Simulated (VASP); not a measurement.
# BaTiO3: structure and properties in VASP, part 3 of 7

How well does r2SCAN reproduce what experiment finds for BaTiO3? The cell is relaxed first, and properties follow on it. Left out of this account: 1 further run (core levels: core levels are not valid at this level). The start is a cell from a database of measured crystal structures.

VASP 6.6.1, plane waves and PAW; the level of theory is named at each step.

So far, gap on the k-mesh (eV): 2.37 in steps 2, 3 and 4. The relaxed cell has a = 3.987, c = 4.119 Å (conventional setting).

### 5. Band structure (r2SCAN)

Level of this step: r2SCAN; plane waves and PAW (Ba_sv, Ti_sv, O) (VASP).

Levels along the symmetry lines show where the bands peak and cross; KPOINTS_OPT computes them in the converged potential.

INCAR reads:

```
SYSTEM = BaTiO3
PREC = Accurate
ENCUT = 520
EDIFF = 1E-06
NELM = 100
ISMEAR = 0
SIGMA = 0.05
LREAL = .FALSE.
ALGO = Normal
METAGGA = R2SCAN
LASPH = .TRUE.
NBANDS = 35
LORBIT = 11
LWAVE = .FALSE.
LCHARG = .FALSE.
KPAR = 4
```

POSCAR reads:

```
BaTiO3
1.0
    3.9873869246      0.0000000000      0.0000000000
    0.0000000000      3.9873869246      0.0000000000
    0.0000000000      0.0000000000      4.1187101708
Ba Ti O
1 1 3
Direct
    0.0000000000      0.0000000000      0.0066704939
    0.5000000000      0.5000000000      0.5251820461
    0.5000000000      0.5000000000      0.9706868149
    0.5000000000      0.0000000000      0.4872303225
    0.0000000000      0.5000000000      0.4872303225
```

KPOINTS reads:

```
Automatic mesh
0
Gamma
5 5 5
0 0 0
```

KPOINTS_OPT reads:

```
Line mode
16
Line-mode
Reciprocal
  0.00000000   0.00000000   0.00000000 GAMMA
  0.00000000   0.50000000   0.00000000 X

  0.00000000   0.50000000   0.00000000 X
  0.50000000   0.50000000   0.00000000 M

  0.50000000   0.50000000   0.00000000 M
  0.00000000   0.00000000   0.00000000 GAMMA

  0.00000000   0.00000000   0.00000000 GAMMA
  0.00000000   0.00000000   0.50000000 Z

  0.00000000   0.00000000   0.50000000 Z
  0.00000000   0.50000000   0.50000000 R

  0.00000000   0.50000000   0.50000000 R
  0.50000000   0.50000000   0.50000000 A

  0.50000000   0.50000000   0.50000000 A
  0.00000000   0.00000000   0.50000000 Z

  0.00000000   0.50000000   0.00000000 X
  0.00000000   0.50000000   0.50000000 R

  0.50000000   0.50000000   0.00000000 M
  0.50000000   0.50000000   0.50000000 A
```

PAW data sets: Ba_sv, Ti_sv and O (PBE family, release 64).

Launch:

```sh
$ mpirun -np 4 vasp_std
```

What it wrote:

```text
[... set-up lines as in an earlier step ...]
 entering main loop
       N       E                     dE             d eps       ncg     rms          rms(c)
DAV:   1     0.371215649372E+03    0.37122E+03   -0.20283E+04  1260   0.127E+03
DAV:   2    -0.530386403047E+02   -0.42425E+03   -0.39384E+03  1379   0.362E+02
DAV:   3    -0.950168433182E+02   -0.41978E+02   -0.41316E+02  1795   0.112E+02
DAV:   4    -0.970126907194E+02   -0.19958E+01   -0.19832E+01  1885   0.200E+01
DAV:   5    -0.970566482331E+02   -0.43958E-01   -0.43941E-01  1645   0.257E+00    0.231E+01
DAV:   6    -0.737957437448E+02    0.23261E+02   -0.20655E+01  1473   0.552E+01    0.648E+00
DAV:   7    -0.742405000734E+02   -0.44476E+00   -0.27087E+00  1501   0.110E+01    0.530E+00
DAV:   8    -0.742516941004E+02   -0.11194E-01   -0.27073E-01  1822   0.443E+00    0.184E+00
DAV:   9    -0.742686045012E+02   -0.16910E-01   -0.11687E-01  1466   0.259E+00    0.661E-01
DAV:  10    -0.742699100255E+02   -0.13055E-02   -0.38541E-02  1686   0.114E+00    0.701E-01
DAV:  11    -0.742645470791E+02    0.53629E-02   -0.22241E-02  1466   0.130E+00    0.116E-01
DAV:  12    -0.742645770623E+02   -0.29983E-04   -0.12859E-03  1462   0.219E-01    0.121E-01
DAV:  13    -0.742643320191E+02    0.24504E-03   -0.68596E-04  1741   0.197E-01    0.223E-02
DAV:  14    -0.742643296518E+02    0.23673E-05   -0.44999E-05  1583   0.472E-02    0.820E-03
DAV:  15    -0.742643277347E+02    0.19172E-05   -0.75235E-06  1617   0.159E-02    0.506E-03
DAV:  16    -0.742643278854E+02   -0.15070E-06   -0.12886E-06   966   0.920E-03
   1 F= -.74264328E+02 E0= -.74264328E+02  d E =-.146586E-17
 Start KPOINTS_OPT (optional k-point list driver)
k-point batch [1-18\144]
       N       E                     dE             ncg
DAV:   1     0.133668600298E+03   -0.88229E+04     1260
DAV:   2    -0.707789864975E+04   -0.72116E+04     1383
DAV:   3    -0.779714355832E+04   -0.71924E+03     1716
DAV:   4    -0.782908186877E+04   -0.31938E+02     1840
DAV:   5    -0.782978658116E+04   -0.70471E+00     1504
DAV:   6    -0.782980327134E+04   -0.16690E-01     1575
DAV:   7    -0.782980390093E+04   -0.62959E-03     1522
DAV:   8    -0.782980392739E+04   -0.26460E-04     1380
DAV:   9    -0.782980392865E+04   -0.12626E-05     1248
DAV:  10    -0.782980392872E+04   -0.64342E-07     1086
[...]
k-point batch [127-144\144]
       N       E                     dE             ncg
DAV:   1     0.235166417784E+03   -0.25405E+05     1260
DAV:   2    -0.717210415742E+04   -0.74073E+04     1348
DAV:   3    -0.796171068681E+04   -0.78961E+03     1881
DAV:   4    -0.799759822903E+04   -0.35888E+02     1691
DAV:   5    -0.799859365298E+04   -0.99542E+00     1689
DAV:   6    -0.799860600571E+04   -0.12353E-01     1651
DAV:   7    -0.799860630727E+04   -0.30156E-03     1694
DAV:   8    -0.799860631703E+04   -0.97559E-05     1213
DAV:   9    -0.799860631748E+04   -0.44650E-06     1154
```

Run time: 2.1 min. Hardware: 4 MPI ranks of Intel Xeon Platinum 8488C (Sapphire Rapids), shared host; peak memory 0.84 GiB.

Parts of OUTCAR (step 5):

```text
   k-points           NKPTS =     18   k-points in BZ     NKDIM =     18   number of bands    NBANDS=     35

   NELECT =      40.0000    total number of electrons

 E-fermi :   3.6249

 k-point     1 :       0.0000    0.0000    0.0000
  band No.  band energies     occupation
    ...
     16       1.9702      2.00000
     17       2.2334      2.00000
     18       2.8274      2.00000
     19       3.0306      2.00000
     20       3.0306      2.00000
     21       5.6971      0.00000
     22       6.1323      0.00000
     23       6.1323      0.00000
     24       7.8038      0.00000
     25       7.9723      0.00000
    ...

  Total        0.0146273      0.0146273      0.0176877      0.0000000     -0.0000000      0.0000000
  in kB        0.3578802      0.3578802      0.4327581      0.0000000     -0.0000000      0.0000000
  external PRESSURE =       0.3828395 kB  Pullay stress =       0.0000000 kB

 POSITION                                       TOTAL-FORCE (eV/Angst)
 -----------------------------------------------------------------------------------
      0.00000      0.00000      0.02747        -0.000000      0.000000      0.008196
      1.99369      1.99369      2.16307        -0.000000     -0.000000     -0.002165
      1.99369      1.99369      3.99798        -0.000000     -0.000000     -0.004248
      1.99369      0.00000      2.00676        -0.000000      0.000000     -0.000892
      0.00000      1.99369      2.00676         0.000000      0.000000     -0.000892
 -----------------------------------------------------------------------------------
    total drift:                                0.000000      0.000000      0.012883

  FREE ENERGIE OF THE ION-ELECTRON SYSTEM (eV)
  ---------------------------------------------------
  free  energy   TOTEN  =       -74.2643278854 eV

  energy  without entropy=      -74.2643278854  energy(sigma->0) =      -74.26432789

[... 8 parts as in an earlier step ...]

[... 8 further parts left out ...]
```

Numbers from this step:

```yaml
scf_cycles: 16
bands: 35
fermi_energy: 3.625 eV
pressure: 0.03828 GPa
least_gap_on_mesh_and_path: 2.178 eV
least_direct_gap_on_mesh_and_path: 2.666 eV
valence_top_at_k: 0.5, 0.5, 0.5
```

Electronic bands along the path, in eV, zero at the valence-band top; v1 is the highest filled band, c1 the lowest empty one:

```
    point     v4     v3     v2     v1    c1    c2    c3    c4
        Γ  -1.29  -0.69  -0.49  -0.49  2.18  2.61  2.61  4.28
        X  -1.93  -1.71  -1.36  -1.18  2.71  3.84  3.92  4.36
        M  -2.00  -1.12  -1.12  -0.07  3.94  3.94  4.33  4.72
        Γ  -1.29  -0.69  -0.49  -0.49  2.18  2.61  2.61  4.28
        Z  -2.03  -2.00  -0.76  -0.76  2.31  3.84  3.84  4.28
        R  -1.87  -1.09  -1.04  -0.39  3.85  3.88  4.20  5.15
        A  -2.59  -0.31  -0.31   0.00  4.44  4.44  4.52  6.81
        Z  -2.03  -2.00  -0.76  -0.76  2.31  3.84  3.84  4.28
jump to X  -1.93  -1.71  -1.36  -1.18  2.71  3.84  3.92  4.36
        R  -1.87  -1.09  -1.04  -0.39  3.85  3.88  4.20  5.15
jump to M  -2.00  -1.12  -1.12  -0.07  3.94  3.94  4.33  4.72
        A  -2.59  -0.31  -0.31   0.00  4.44  4.44  4.52  6.81
```

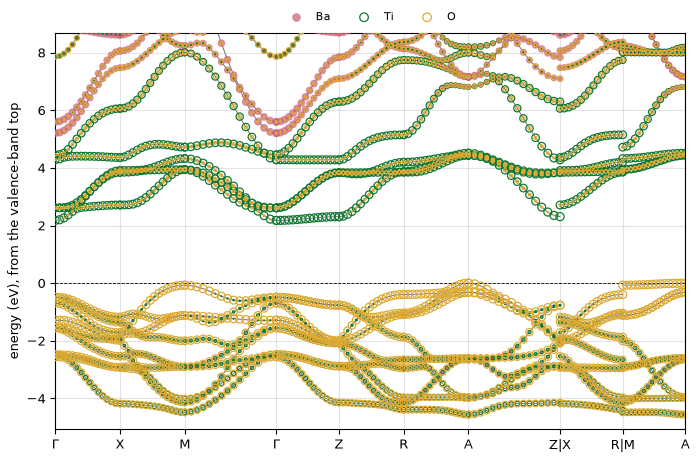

Electronic bands along the path; dots are coloured as in the legend, and their area grows with the weight.

The path lowers the gap by 0.19 eV against the mesh alone, so a band edge lies off the mesh.

On this path the gap is indirect, 2.18 eV, with the valence top at A and the conduction bottom at Γ. The least direct gap is 2.67 eV.

### 6. Total and projected DOS (r2SCAN)

Here the states are counted by energy and projected on the atoms. The mesh is finer than in the run before.

INCAR, as its differences from that of step 5:

```diff
@@ -5,3 +5,3 @@
 NELM = 100
-ISMEAR = 0
+ISMEAR = -5
 SIGMA = 0.05
@@ -16 +16,2 @@
 KPAR = 4
+NEDOS = 2001
```

POSCAR is that of step 5.

KPOINTS reads:

```
Automatic mesh
0
Gamma
7 7 7
0 0 0
```

Launch:

```sh
$ mpirun -np 4 vasp_std
```

What it wrote:

```text
[... set-up lines as in an earlier step ...]
 entering main loop
       N       E                     dE             d eps       ncg     rms          rms(c)
DAV:   1     0.373687516745E+03    0.37369E+03   -0.20391E+04  2800   0.127E+03
DAV:   2    -0.521440092765E+02   -0.42583E+03   -0.39721E+03  3066   0.365E+02
DAV:   3    -0.949122960877E+02   -0.42768E+02   -0.42065E+02  3950   0.114E+02
DAV:   4    -0.970060382668E+02   -0.20937E+01   -0.20824E+01  4119   0.204E+01
DAV:   5    -0.970561604999E+02   -0.50122E-01   -0.50086E-01  3617   0.277E+00    0.231E+01
DAV:   6    -0.737940458925E+02    0.23262E+02   -0.20781E+01  3298   0.554E+01    0.647E+00
DAV:   7    -0.742405005092E+02   -0.44645E+00   -0.27380E+00  3260   0.110E+01    0.530E+00
DAV:   8    -0.742524101741E+02   -0.11910E-01   -0.27501E-01  4039   0.445E+00    0.184E+00
DAV:   9    -0.742691832297E+02   -0.16773E-01   -0.11595E-01  3268   0.259E+00    0.663E-01
DAV:  10    -0.742702834906E+02   -0.11003E-02   -0.38355E-02  3654   0.113E+00    0.694E-01
DAV:  11    -0.742650801048E+02    0.52034E-02   -0.22337E-02  3285   0.130E+00    0.118E-01
DAV:  12    -0.742650884818E+02   -0.83770E-05   -0.12444E-03  3195   0.218E-01    0.120E-01
DAV:  13    -0.742648472219E+02    0.24126E-03   -0.69766E-04  3849   0.197E-01    0.226E-02
DAV:  14    -0.742648451514E+02    0.20705E-05   -0.46014E-05  3413   0.478E-02    0.973E-03
DAV:  15    -0.742648429130E+02    0.22384E-05   -0.10036E-05  3672   0.185E-02    0.557E-03
DAV:  16    -0.742648430157E+02   -0.10265E-06   -0.16034E-06  2501   0.102E-02
   1 F= -.74264843E+02 E0= -.74264843E+02  d E =0.000000E+00
```

Elapsed: 59 s, on 4 MPI ranks; peak memory 0.93 GiB.

OUTCAR, selected parts (step 6):

```text
   k-points           NKPTS =     40   k-points in BZ     NKDIM =     40   number of bands    NBANDS=     35

   NELECT =      40.0000    total number of electrons

 E-fermi :   3.4267

 k-point     1 :       0.0000    0.0000    0.0000
  band No.  band energies     occupation
    ...
     16       1.9697      2.00000
     17       2.2337      2.00000
     18       2.8273      2.00000
     19       3.0308      2.00000
     20       3.0308      2.00000
     21       5.6976      0.00000
     22       6.1326      0.00000
     23       6.1326      0.00000
     24       7.8044      0.00000
     25       7.9722      0.00000
    ...

  Total        0.0177571      0.0177571      0.0127906      0.0000000      0.0000000      0.0000000
  in kB        0.4344554      0.4344554      0.3129429      0.0000000      0.0000000      0.0000000
  external PRESSURE =       0.3939512 kB  Pullay stress =       0.0000000 kB

 POSITION                                       TOTAL-FORCE (eV/Angst)
 -----------------------------------------------------------------------------------
      0.00000      0.00000      0.02747        -0.000000      0.000000      0.007950
      1.99369      1.99369      2.16307        -0.000000     -0.000000     -0.010396
      1.99369      1.99369      3.99798        -0.000000      0.000000     -0.002664
      1.99369      0.00000      2.00676        -0.000000      0.000000      0.002555
      0.00000      1.99369      2.00676         0.000000     -0.000000      0.002555
 -----------------------------------------------------------------------------------
    total drift:                                0.000000      0.000000      0.012895

  FREE ENERGIE OF THE ION-ELECTRON SYSTEM (eV)
  ---------------------------------------------------
  free  energy   TOTEN  =       -74.2648430157 eV

  energy  without entropy=      -74.2648430157  energy(sigma->0) =      -74.26484302

[... 6 parts as in an earlier step ...]

[... 10 further parts left out ...]
```

Numbers from this step:

```yaml
irreducible_k_points: 40
free_energy_toten: -74.2648 eV
fermi_energy: 3.427 eV
pressure: 0.03940 GPa
valence_top_at_k: 0.4286, 0.4286, 0.4286
gap_on_the_k_mesh: 2.288 eV
```

The density of states has structure finer than the step of the table below, so its rows give means over 2 eV, whole bins alone (the curve runs from -12.0 to 7.89 eV). Peaks (eV: height): total -10.4: 13.1, -10.1: 10.2, -2.8: 9.49, -2.5: 10.5; O p -3.3: 2.65, -2.8: 5.01, -2.5: 5.19, -1.1: 5.29; Ti d -2.5: 1.18, 4.0: 6.12, 5.2: 1.36; Ba p -10.4: 11.4, -10.1: 9.21; Ba d -2.8: 0.268, -2.5: 0.231.

States under -12.0 eV and over 7.9 eV are left out. Density of states against energy, zero at the valence-band top; means over each step; 7 of 8 lines; values in states/eV/cell:

```
energy (eV)  total     O p     Ti d     Ba p     Ba d     Ti p     Ti s
        -10   2.99  0.0446  0.00726     2.61  0.00104  0.00118   3.2e-4
         -8      0       0        0        0        0        0        0
         -6      0       0        0        0        0        0        0
         -4   2.38    1.22    0.398   0.0227   0.0238   0.0483   0.0650
         -2   4.57    2.57    0.343    0.130   0.0919   0.0919   0.0196
          0   2.04    1.40   0.0379   0.0337   0.0237  0.00913  0.00160
          2  0.277  0.0189    0.212   1.2e-4  0.00367   3.9e-4   8.1e-5
          4   2.97   0.328     2.28  0.00400   0.0292  0.00645  0.00199
          6   1.54   0.195    0.922  0.00134    0.138   0.0266   0.0138
```

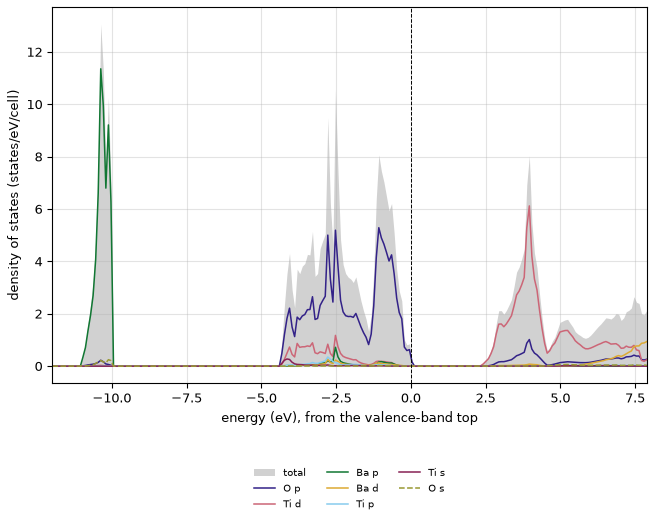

Density of states, plotted against energy.

The gap on this mesh is 2.29 eV, over the 2.18 eV of the band run, since this mesh misses a band edge. In the top eV of the valence band the largest shares in the PAW spheres are O p 68 %. The rest lies in smaller channels or between the spheres.

(Part 3 of 7 ends here.)

[Lines on the potential files, build, host, timing and source positions are cut from VASP's logs without a mark.]

[Logs are printed without paths, hosts, clocks, repeated set-up lines and the standing remarks that a program may print on its own settings, such as how far it seeks lower states.]

[Hosts, paths, dates, database ids (printed as entryN), source tags and the programs' standing remarks are cut or masked in the printed files.]

[A measured line is paired with the nearest computed mode of its activity, which favours agreement.]

[In band tables of VASP the shares of atoms and orbitals are scaled to a sum of 1 inside the atoms' spheres.]
